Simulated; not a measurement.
# Tc (P6_3/mmc): electron–phonon coupling and resistivity

Aim: how strongly do electrons couple to phonons in Tc (P6_3/mmc), and what resistivity does that give?

Calculated with an electronic-structure code; DFT PBE, scalar-relativistic, plane waves, PAW.

## Step 1: The structure

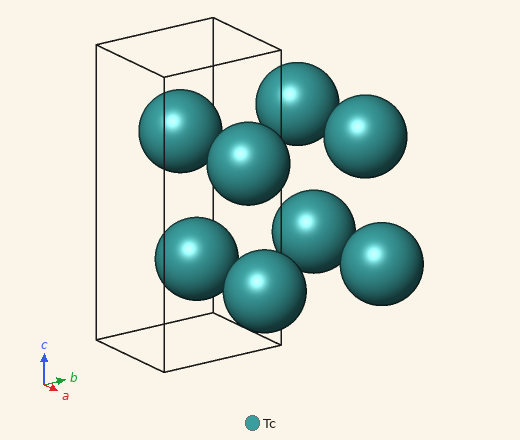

Start, viewed slightly off an axis; technetium teal. 2×2×1 cells are drawn.

## Step 2: A first look on a coarse mesh

A single point on a coarse mesh shows the starting pressure, whether the crystal is a metal and what a step costs.

Contents of input.yaml:

```yaml
crystal:
  lattice:
    - [2.74, 0.0, 0.0]
    - [-1.37, 2.3729096064, 0.0]
    - [0.0, 0.0, 4.398]
  atoms:
    - { symbol: Tc, position: [0.3333333333, 0.6666666667, 0.25] }
    - { symbol: Tc, position: [0.6666666667, 0.3333333333, 0.75] }
kpoints:
  mp_grid: { grid: [9, 9, 4] }
hamiltonian:
  xc: pbe
scf:
  occupations: { method: gaussian, width: 0.1 }
output:
  forces: true
  stress: true
  eigenvalues: true
```

The run is started by

```sh
> dft run input.yaml --threads 16 --pin off --max-ram 92160MiB --backend cuda --events-out ev --progress --plain --runs-dir out --max-vram 78GiB
```

Numbers of over 12 decimals in the logs are rounded to 6 here.

Log:

```text
[the first part of the log is left out]
Internal energy: -10796.059067 eV  (E = F + TS)
E sigma→0 (E₀):  -10796.066366 eV
Entropy (-TS):   -0.014596 eV (-7.298 meV/atom)
Fermi energy:    22.386891 eV
--- Per-component energies (eV) ---
  E_band       = -96.035547
  E_kinetic    = 1247.971867
  E_local      = -2365.041751  (includes V_loc(G=0)·N_el)
  E_nonlocal   = 572.161539
  E_hartree    = 639.982990
  E_xc         = -479.356531
  E_vxc        = -590.420473  (∫ρ·V_xc dr)
  E_paw        = -6556.550161  (= ΣΔE_a)
  E_vpaw       = -240.671386  (= ΣTr[D̂ρ^β])
  E_aug_tail   = -0.000060  (compensation charges beyond the density's cutoff)
  E_ewald      = -3855.226960
  E_smearing   = -0.014596  (= −TS)
  E_closure    = -0.000000  (closes the sum)
  Σ components = -10796.073664   (vs F -10796.073664, Δ=0.00e0)
--- Forces (eV/Å), atoms counted from 1 ---
  atom   1  Tc     0.00000000     0.00000000     0.00000000
  atom   2  Tc     0.00000000    -0.00000000     0.00000000
  max |Σ_I F_I| component: 1.85e-17 eV/Å
--- Stress (GPa, compression-positive) ---
        4.209452      -0.000000       0.000000
        0.000000       4.209452       0.000000
        0.000000       0.000000       0.512512
  P = ⅓ Tr σ = 2.9771 GPa (29.771 kbar)
--- Band table (eV; the first three rows and the last of 36) ---
  k-point 0: bands = ["-44.4067", "-44.1657", "-17.0234", "-15.9191", "-15.9191", "-15.7329", "-15.7329", "-15.6875", "15.0801", "16.9579", "20.8318", "20.8318", "20.8970", "21.5488", "21.5488", "22.2713", "22.2713", "24.0596", "24.9282"]
  k-point 1: bands = ["-44.3720", "-44.2016", "-16.8371", "-15.8934", "-15.8921", "-15.8921", "-15.7604", "-15.7604", "15.7345", "17.1351", "20.5817", "20.6246", "20.6246", "21.2003", "21.2003", "22.4163", "23.0307", "23.0307", "24.8985"]
  k-point 2: bands = ["-44.2874", "-44.2874", "-16.3750", "-16.3750", "-15.8265", "-15.8265", "-15.8265", "-15.8265", "16.9948", "16.9948", "20.5040", "20.5040", "20.7030", "20.7030", "20.7030", "20.7030", "24.2543", "24.2543", "24.2543"]
  k-point 35: bands = ["-44.1288", "-44.1288", "-16.7575", "-16.7575", "-16.4782", "-16.4782", "-15.9272", "-15.9272", "18.5516", "18.5516", "19.1082", "19.1082", "20.6107", "20.6107", "22.2850", "22.2850", "25.0018", "25.0018", "31.7523"]
```

Elapsed: 0.8 s, on 1 × NVIDIA GB200 with 16 threads of Arm Neoverse V2, shared host; peak memory 1.1 GiB.

This step gave:

| Item | Value |
| --- | --- |
| pressure | 2.977 GPa |
| volume per atom | 14.30 Å³/atom |
| metallic on mesh | yes |
| gap on the k-mesh | 0 eV |

The start is at 3.0 GPa on this mesh and has no gap.

## Step 3: Relaxation

The structure is brought to rest under this functional.

Changes to input.yaml since step 2:

```diff
@@ -9,3 +9,3 @@
 kpoints:
-  mp_grid: { grid: [9, 9, 4] }
+  mp_grid: { grid: [12, 12, 8] }
 hamiltonian:
@@ -18 +18,6 @@
   eigenvalues: true
+relax:
+  adjacent_minimum: "off"
+  f_tol: 0.005
+  max_steps: 80
+  cell: { stress_tol: 0.05 }
```

Log:

```text
[...]
Crystal: 2 atoms, lattice volume = 28.595 Å³
Basis set: ecut = 500 eV, 713 PW (Γ), exchange–correlation on 40×40×72 points (8 copies of the dense FFT grid, shifted against one another)
Bands: 19, of which v1, the nominal top of the filled ones, is band 15 counted from 1 (14 counted from 0)
Symmetry: 24 space group operations
[...]
k-points: 95 of 1152
[...]
SCF iter   1: F=—  HF=-10796.381804 eV  |F-HF|=—  |Δ(HF+E_count)|=         —  Δρ=5.54e-2  dr2=8.52e-1  ethr=3.10e-3  ⟨swp⟩=5.0  Hψ=7181  notcnv=0
[...]
SCF iter   2: F=—  HF=-10796.165006 eV  |F-HF|=—  |Δ(HF+E_count)|=   2.17e-1  Δρ=2.94e-2  dr2=2.37e-1  ethr=2.84e-3  ⟨swp⟩=2.0  Hψ=2909  notcnv=0
[...]
SCF iter   6: F=-10796.088088 eV  HF=-10796.088088 eV  |F-HF|=4.06e-9  |Δ(HF+E_count)|=   9.45e-8  Δρ=7.52e-6  dr2=4.77e-9  ethr=3.33e-10  ⟨swp⟩=4.8  Hψ=9427  notcnv=0
SCF 1 converged in 6 iterations: F = -10796.088088 eV  dr2 = 4.77e-9
[...]
relax step   1: F+E_penalty+E_count = -10796.08808814 eV  Δ(F+E_penalty+E_count) = +0.000e0 eV  max|allowed force component| = 2.024e-17 eV/Å  Δτ_max = 0.0000 Å  P = +2.888 GPa  Ω = 28.595 Å³  (6 SCF iters, dr2 threshold 1.00e-7 eV, accepted)
[...]
Crystal: 2 atoms, lattice volume = 29.273 Å³
Basis set: ecut = 500 eV, 725 PW (Γ), exchange–correlation on 40×40×72 points (8 copies of the dense FFT grid, shifted against one another)
[...]
iter 1 solved again at ethr=1.80e-6 eV; its pass at ethr=3.10e-3 eV (dr2=5.41e-4 eV) is discarded
[...]
SCF iter   2: F=—  HF=-10796.085450 eV  |F-HF|=—  |Δ(HF+E_count)|=   2.31e-4  Δρ=4.68e-4  dr2=2.79e-5  ethr=1.80e-6  ⟨swp⟩=2.8  Hψ=3115  notcnv=0
[...]
SCF iter   6: F=-10796.085379 eV  HF=-10796.085379 eV  |F-HF|=5.46e-12  |Δ(HF+E_count)|=  1.24e-10  Δρ=2.73e-7  dr2=5.39e-12  ethr=2.90e-12  ⟨swp⟩=1.0  Hψ=5226  notcnv=0
SCF 2 converged in 6 iterations: F = -10796.085379 eV  dr2 = 5.39e-12
[...]
relax step   2: F+E_penalty+E_count = -10796.08537923 eV  Δ(F+E_penalty+E_count) = +2.709e-3 eV  max|allowed force component| = 2.313e-18 eV/Å  Δτ_max = 0.0000 Å  P = -4.038 GPa  Ω = 29.273 Å³  energy of the carried Pulay correction = -1.729e-5 eV  (6 SCF iters, dr2 threshold 2.00e-7 eV, rejected (line search))
[...]
Crystal: 2 atoms, lattice volume = 28.875 Å³
[...]
SCF iter   6: F=-10796.090687 eV  HF=-10796.090687 eV  |F-HF|=1.82e-12  |Δ(HF+E_count)|=  2.55e-11  Δρ=1.70e-7  dr2=2.34e-12  ethr=1.00e-12  ⟨swp⟩=5.0  Hψ=7756  notcnv=0
SCF 3 converged in 6 iterations: F = -10796.090687 eV  dr2 = 2.34e-12
relax step   3: F+E_penalty+E_count = -10796.09068729 eV  Δ(F+E_penalty+E_count) = -2.599e-3 eV  max|allowed force component| = 3.990e-17 eV/Å  Δτ_max = 0.0000 Å  P = -0.085 GPa  Ω = 28.875 Å³  energy of the carried Pulay correction = -7.203e-6 eV  (6 SCF iters, accepted)
[...]
relax step   4: F+E_penalty+E_count = -10796.09068976 eV  Δ(F+E_penalty+E_count) = -2.464e-6 eV  max|allowed force component| = 3.180e-17 eV/Å  Δτ_max = 0.0000 Å  P = -0.004 GPa  Ω = 28.867 Å³  energy of the carried Pulay correction = -7.004e-6 eV  (6 SCF iters, dr2 threshold 2.68e-8 eV, accepted)
[...]
SCF iter   3: F=-10796.090700 eV  HF=-10796.090700 eV  |F-HF|=3.46e-11  |Δ(HF+E_count)|=   2.64e-8  Δρ=3.29e-7  dr2=7.31e-12  ethr=1.67e-12  ⟨swp⟩=2.3  Hψ=2749  notcnv=0
[...]
SCF iter   7: F=-10796.090700 eV  HF=-10796.090700 eV  |F-HF|=1.82e-12  |Δ(HF+E_count)|=  1.82e-12  Δρ=2.43e-10  dr2=4.44e-18  ethr=1.00e-12  ⟨swp⟩=1.3  Hψ=4055  notcnv=0
SCF 5 converged in 7 iterations: F = -10796.090700 eV  dr2 = 4.44e-18
relax step   5: F+E_penalty+E_count = -10796.09069961 eV  Δ(F+E_penalty+E_count) = -9.854e-6 eV  max|allowed force component| = 3.527e-17 eV/Å  Δτ_max = 0.0000 Å  P = -0.001 GPa  Ω = 28.867 Å³  stress off target by 1.18e-2 GPa  SCF on the basis re-selected at this cell (its energy is not comparable with the rows above)  (7 SCF iters)
basis re-selected at this cell: Δ(F+E_penalty+E_count) = -9.854e-6 eV, ΔP = +0.003 GPa vs the last step (what re-selecting the basis moved, of the pressure what is left beyond the Pulay correction that the steps carried, after the strain that the cell walked since its last selection, with what the two solves' SCF thresholds leave and, on support functions, any second-order correction that the steps lacked; it is no measure of the basis error at this ecutwfc). The dense FFT grid was sized anew with the basis: this SCF ran on 24×24×36 points, the steps before it on 20×20×36, so part of this shift can come from that change (see relax.cell in the input reference). [rest of the remark cut]
SCF converged after 7 iterations
Free energy (F): -10796.090700 eV
[...]
Internal energy: -10796.079076 eV  (E = F + TS)
E sigma→0 (E₀):  -10796.084888 eV
Entropy (-TS):   -0.011624 eV (-5.812 meV/atom)
Fermi energy:    22.117468 eV
[...]
--- Stress (GPa, compression-positive) ---
        0.004639      -0.000000       0.000000
        0.000000       0.004639      -0.000000
        0.000000       0.000000      -0.011782
  P = ⅓ Tr σ = -0.0008 GPa (-0.008 kbar)
--- Band table (eV; the first three rows and the last of 95) ---
  k-point 0: bands = [... 11 lower, 20.6042, 20.6968, 21.3177, 21.3177, 21.9991, 21.9991, 23.8118, 24.6427]
  k-point 1: bands = [... 11 lower, 20.5170, 20.6057, 21.2154, 21.2154, 22.2291, 22.2291, 23.3084, 24.6540]
  k-point 2: bands = [... 11 lower, 20.3919, 20.3919, 20.9674, 20.9674, 22.1718, 22.7607, 22.7607, 24.6165]
  k-point 94: bands = [... 11 lower, 18.8963, 20.3776, 20.3776, 22.0460, 22.0460, 24.7099, 24.7099, 31.3885]
--- Relaxed structure (4 steps of the walk, 3 accepted, 1 SCFs on fresh bases) ---
  F+E_penalty+E_count = -10796.09069961 eV   max|allowed force component| = 3.527e-17 eV/Å   (the final SCF, on the basis selected at the relaxed cell)
  cell:  # Å, volume = 28.8673 Å³
    - [2.751350, 0.0, 0.0]
    - [-1.375675, 2.382739, 0.0]
    - [0.0, 0.0, 4.403355]
  atoms:
    - { symbol: Tc, position: [0.333333, 0.666667, 0.25] }
    - { symbol: Tc, position: [0.666667, 0.333333, 0.75] }
```

Wall time 2.9 s (1 × NVIDIA GB200 with 16 threads); peak memory 1.1 GiB; 8.1 s of CPU time.

Relaxation path:

| step | energy less that of the first step (eV) | largest force component (eV/Å) | pressure (GPa) | volume (Å³) |
| --- | --- | --- | --- | --- |
| 1 | 0.0000 | 0.0000 | 2.89 | 28.59 |
| 2 | 0.0027 | 0.0000 | -4.04 | 29.27 |
| 3 | -0.0026 | 0.0000 | -0.09 | 28.88 |
| 4 | -0.0026 | 0.0000 | 0.00 | 28.87 |
| 5* | -0.0026 | 0.0000 | 0.00 | 28.87 |

Relaxation steps marked * repeat the geometry before them on a plane-wave basis chosen anew for their cell, so energy and pressure can jump there. Relaxation step 2 was tried and not accepted.

The run keeps the 24 symmetry operations that it works with, so distortions that break them were not tested.

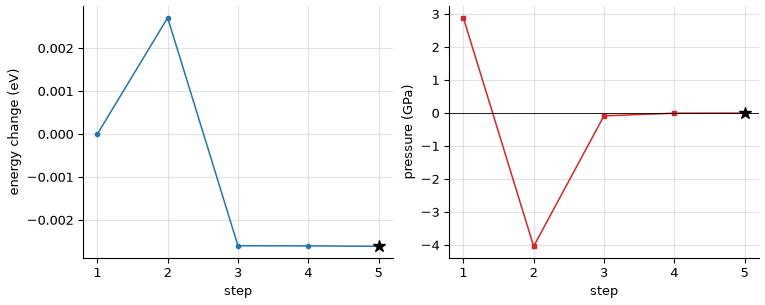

Energy and pressure along the relaxation. Stars mark steps on a basis chosen anew.

| conventional cell, symmetrised | before | after | change |
| --- | --- | --- | --- |
| a (Å) | 2.740 | 2.751 | +0.4 % |
| b (Å) | 2.740 | 2.751 | +0.4 % |
| c (Å) | 4.398 | 4.403 | +0.1 % |
| volume (Å³/atom) | 14.30 | 14.43 | +1.0 % |

The relaxed structure:

```xyz
2
Lattice="2.7513 0.0000 0.0000 -1.3757 2.3827 0.0000 0.0000 0.0000 4.4034" Properties=species:S:1:pos:R:3 pbc="T T T"
Tc    0.0000    1.5885    1.1008
Tc    1.3757    0.7942    3.3025
```

This step gave:

```yaml
pressure: -8.35e-4 GPa
volume_per_atom: 14.43 Å³/atom
```

The largest force is now zero by symmetry and the largest stress component 0.012 GPa.

## Step 4: Relaxing tightly for phonons

No force is left; the cell is relaxed once more with another smearing and tight thresholds.

input.yaml, the sections that differ from step 3:

```yaml
crystal:
  lattice:
    - [2.7513498793, 0.0, 0.0]
    - [-1.3756749397, 2.3827388902, 0.0]
    - [0.0, 0.0, 4.4033547095]
  atoms:
    - { symbol: Tc, position: [0.3333333333, 0.6666666667, 0.25] }
    - { symbol: Tc, position: [0.6666666667, 0.3333333333, 0.75] }
scf:
  occupations: { method: methfessel_paxton, width: 0.2 }
relax:
  adjacent_minimum: "off"
  f_tol: 0.001
  max_steps: 60
  cell: { stress_tol: 0.01 }
# kpoints, hamiltonian, output: as in step 3
```

Log:

```text
[the first part of the log is left out]
  E_hartree    = 644.922176
  E_xc         = -479.034539
  E_vxc        = -589.984614  (∫ρ·V_xc dr)
  E_paw        = -6556.516710  (= ΣΔE_a)
  E_vpaw       = -240.629808  (= ΣTr[D̂ρ^β])
  E_aug_tail   = -0.000060  (compensation charges beyond the density's cutoff)
  E_ewald      = -3843.192327
  E_smearing   = -0.000187  (= −TS)
  E_closure    = 0.000000  (closes the sum)
  Σ components = -10796.085559   (vs F -10796.085559, Δ=0.00e0)
[...]
--- Stress (GPa, compression-positive) ---
       -0.000349       0.000000       0.000000
        0.000000      -0.000349      -0.000000
        0.000000      -0.000000       0.001072
  P = ⅓ Tr σ = 0.0001 GPa (0.001 kbar)
--- Band table (eV; the first three rows and the last of 95) ---
[...]
--- Relaxed structure (3 steps of the walk, 2 accepted, 1 SCFs on fresh bases) ---
[...]
cell:  # Å, volume = 28.8629 Å³
    - [2.751168, 2.8865563968227667e-11, 0.0]
    - [-1.375584, 2.382581, 0.0]
    - [0.0, 0.0, 4.403266]
  atoms:
    - { symbol: Tc, position: [0.333333, 0.666667, 0.250000] }
    - { symbol: Tc, position: [0.666667, 0.333333, 0.750000] }
```

Run time: 2.5 s. Hardware: 1 × NVIDIA GB200 with 16 threads; peak memory 1.1 GiB.

Little changed from the start: no atom moved by 0.005 Å and no cell edge by 0.1 %.

This step gave:

```yaml
pressure: 1.24e-4 GPa
```

The largest force is now zero by symmetry and the largest stress component 0.0011 GPa, small enough for phonons.

## Step 5: Electron–phonon run: q 3×3×2, k 9×9×6, scattering 18×18×8

Phonons, couplings and the Boltzmann equation in one run.

Contents of input.yaml:

```yaml
crystal:
  lattice:
    - [2.7511681375, 0.0, 0.0]
    - [-1.3755840688, 2.3825814971, 0.0]
    - [0.0, 0.0, 4.4032662231]
  atoms:
    - { symbol: Tc, position: [0.3333333333, 0.6666666667, 0.25] }
    - { symbol: Tc, position: [0.6666666667, 0.3333333333, 0.75] }
kpoints:
  mp_grid: { grid: [9, 9, 6] }
hamiltonian:
  xc: pbe
scf:
  occupations: { method: methfessel_paxton, width: 0.2 }
output:
  eigenvalues: true
phonons:
  method: dfpt
  qmesh: [3, 3, 2]
  temperatures: { t_max: 1000, t_step: 50 }
  qpath:
    path:
      - [[0.0, 0.0, 0.0], [0.5, 0.0, 0.0], [0.33333333, 0.33333333, 0.0], [0.0, 0.0, 0.0], [0.0, 0.0, 0.5], [0.5, 0.0, 0.5], [0.33333333, 0.33333333, 0.5], [0.0, 0.0, 0.5]]
      - [[0.5, 0.0, 0.5], [0.5, 0.0, 0.0]]
    npoints: 6
  electrical_resistivity:
    mesh: [18, 18, 8]
    temperatures: [20.0, 50.0, 80.0, 100.0, 150.0, 200.0, 273.0, 300.0, 400.0, 500.0, 600.0, 800.0]
  superconductivity: { mesh: [18, 18, 8] }
  masses: [{ species: Tc, mass: 97.907 }]
```

Log:

```text
[the first part of the log is left out]
  E_nonlocal   = 572.077183
  E_hartree    = 644.863470
  E_xc         = -479.029343
  E_vxc        = -589.977609  (∫ρ·V_xc dr)
  E_paw        = -6556.515839  (= ΣΔE_a)
  E_vpaw       = -240.631288  (= ΣTr[D̂ρ^β])
  E_aug_tail   = -0.000060  (compensation charges beyond the density's cutoff)
  E_ewald      = -3843.192327
  E_smearing   = 0.004552  (= −TS)
  E_closure    = -0.000000  (closes the sum)
  Σ components = -10796.078844   (vs F -10796.078844, Δ=0.00e0)
--- Band table (eV; the first three rows and the last of 48) ---
  k-point 0: bands = ["-44.6503", "-44.4158", "-17.2567", "-16.1787", "-16.1787", "-15.9948", "-15.9948", "-15.9528", "14.8704", "16.7663", "20.6071", "20.6071", "20.6969", "21.3207", "21.3207", "22.0007", "22.0007", "23.8150", "24.6443"]
  k-point 1: bands = ["-44.6349", "-44.4318", "-17.1738", "-16.1665", "-16.1665", "-16.0451", "-16.0072", "-16.0072", "15.1708", "16.8551", "20.4728", "20.4728", "20.5404", "21.1463", "21.1463", "22.3864", "22.3864", "22.9711", "24.6552"]
  k-point 2: bands = ["-44.5925", "-44.4753", "-16.9443", "-16.2933", "-16.1331", "-16.1331", "-16.0411", "-16.0411", "15.9607", "17.0065", "20.2255", "20.3622", "20.3622", "20.7808", "20.7808", "21.3668", "23.1815", "23.1815", "24.5027"]
  k-point 47: bands = ["-44.3834", "-44.3834", "-16.9922", "-16.9922", "-16.7136", "-16.7136", "-16.1837", "-16.1837", "18.3477", "18.3477", "18.8992", "18.8992", "20.3802", "20.3802", "22.0486", "22.0486", "24.7108", "24.7108", "31.3932"]
--- Phonons (Γ-DFPT): 2 representative perturbations + reference (Σ response iterations 10) ---
  ASR residual: 3.123e-5 → 0.000e0 eV/Å²; symmetrization residual: 7.047e-10 eV/Å²
  ASR residual per site (eV/Å²): 3.12e-5 3.12e-5
  Γ frequencies (cm⁻¹): -63.59 0.00 0.00 0.00 141.31 141.31
--- Phonons (arbitrary-q DFPT): 6 irreducible q on the 3×3×2 mesh ---
  q = [0.0000, 0.0000, 0.0000] (star 1, of the zone-centre solve; hermiticity 1.96e-10, symmetrization 9.80e-11): -63.59 -0.00 -0.00 -0.00 141.31 141.31
  q = [0.0000, 0.0000, -0.5000] (star 1, 2 solved perturbations in 136 linear systems a pass and spin channel, the states on 48 of 486 k-point pairs; hermiticity 3.70e-10, symmetrization 1.85e-10): 92.70 92.70 92.70 92.70 207.87 207.87
  q = [0.0000, 0.3333, 0.0000] (star 6, 3 solved perturbations in 540 linear systems a pass and spin channel, the states on 180 of 486 k-point pairs; hermiticity 7.66e-10, symmetrization 6.07e-13): 94.30 122.65 146.61 164.44 198.93 210.55
  q = [0.0000, 0.3333, -0.5000] (star 6, 3 solved perturbations in 540 linear systems a pass and spin channel, the states on 180 of 486 k-point pairs; hermiticity 8.07e-10, symmetrization 7.15e-13): 140.34 140.34 141.32 141.32 209.94 209.94
  q = [0.3333, 0.3333, 0.0000] (star 2, 2 solved perturbations in 216 linear systems a pass and spin channel, the states on 76 of 486 k-point pairs; hermiticity 4.46e-10, symmetrization 2.23e-10): 163.99 164.80 172.72 172.72 211.42 211.42
  q = [0.3333, 0.3333, -0.5000] (star 2, 2 solved perturbations in 216 linear systems a pass and spin channel, the states on 76 of 486 k-point pairs; hermiticity 3.90e-10, symmetrization 1.95e-10): 45.82 45.82 197.80 197.80 212.63 212.63
  sum rule: each row above includes the acoustic sum rule's correction from the zone centre's row sums; it moved no ω² by more than (0.29 cm⁻¹)²
  mesh force constants: q→R imaginary residual 0.00e0; ASR residual 3.123e-5 → 0.000e0 eV/Å²; symmetrization residual 1.066e-14 eV/Å²
  interpolated dispersion: 50 rows × 6 modes
  density of states and harmonic sums: on the 27×27×14 q-mesh, interpolated from the force constants of a 3×3×2 supercell (no non-analytic term)
  largest difference from the sums on the solved wave vectors: F 3.27e-2 eV, S 5.12e-5 and C_V 1.85e-5 eV/K
  zero-point energy: 0.058326 eV/cell   skipped modes (ω ≤ 0): 13, of them read as no rigid motion or as one in doubt: 10 (7.349e-3 modes/cell left out, lowest -63.59 cm⁻¹)   left out of the sums: 1.27e-3 of the cell's modes: C_V's classical limit lies that fraction below 3 k_B per atom; for a crystal, a wire or a layer, F and S can be off by more, and a phonons.interpolated_qmesh denser along its periods is the remedy for the sampling
```

The job ended after 2.8 s (1 × NVIDIA GB200 with 16 threads; peak memory 1.4 GiB).

The run ended with an error.

The program's message: “electrical resistivity: the mode of lowest frequency at the wavevector [0.0000, 0.0000, 0.0000] is imaginary, -63.59 cm⁻¹ (written negative): the force constants describe an unstable lattice; relax th …”

The run stops because a mode is imaginary on the scattering mesh, where no scattering rate is defined; denser k meshes, other smearings and, between solved wavevectors, finer q meshes show whether the instability is real.

(Continued in part 2 of 4.)

[Logs are printed without paths, hosts, clocks, repeated set-up lines and the standing remarks that a program may print on its own settings, such as how far it seeks lower states.]

[Hosts, paths, dates, database ids (printed as entryN), source tags and the programs' standing remarks are cut or masked in the printed files.]
